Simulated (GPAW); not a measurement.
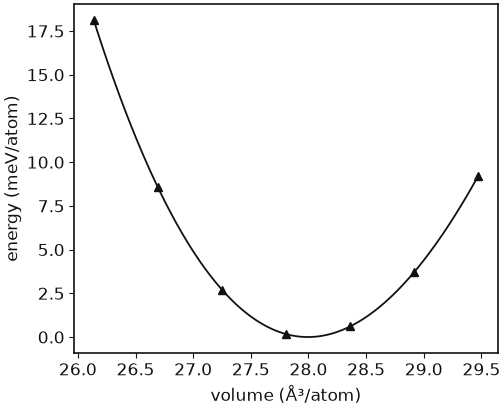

Plotted: energy against volume for LuBr, space group P6_3mc (No. 186).

Cell as given: a = 3.607 Å, b = 3.607 Å, c = 9.872 Å, α = 90.00°, β = 90.00°, γ = 120.00°; 4 atoms.

Calculation (GPAW 26.7.0): PAW DFT in plane waves, on a grid or in atomic orbitals, no spin polarisation; energies at scaled volumes of the given cell, shape and fractions fixed, counted from the fit's minimum, third-order Birch-Murnaghan fit. Level: PBE.

```json
{"setting": "k mesh", "value": "9×9×3"}
{"setting": "occupations", "value": "Fermi–Dirac"}
{"setting": "smearing width", "value": "0.05 eV"}
{"setting": "potentials", "value": "GPAW PAW data sets (gpaw data 1.2.1)"}
{"setting": "wave cutoff", "value": "800 eV"}
{"setting": "program settings", "value": "basis pw"}
```

> What equilibrium volume and bulk modulus follow from the curve?

A third-order Birch–Murnaghan fit gives V0 = 28.00 Å³/atom, B0 = 41.6 GPa and B′ = 4.5.

Caveats: compensation charges of f shells cut short; shape and atomic fractions are frozen while scaling, which makes layered, chain and framework solids too stiff.

The PBE equation of state behind this (4 atoms in its input) needed 29 min of wall time on one thread of Arm Neoverse V1. The host was shared with other jobs, which can slow a run.
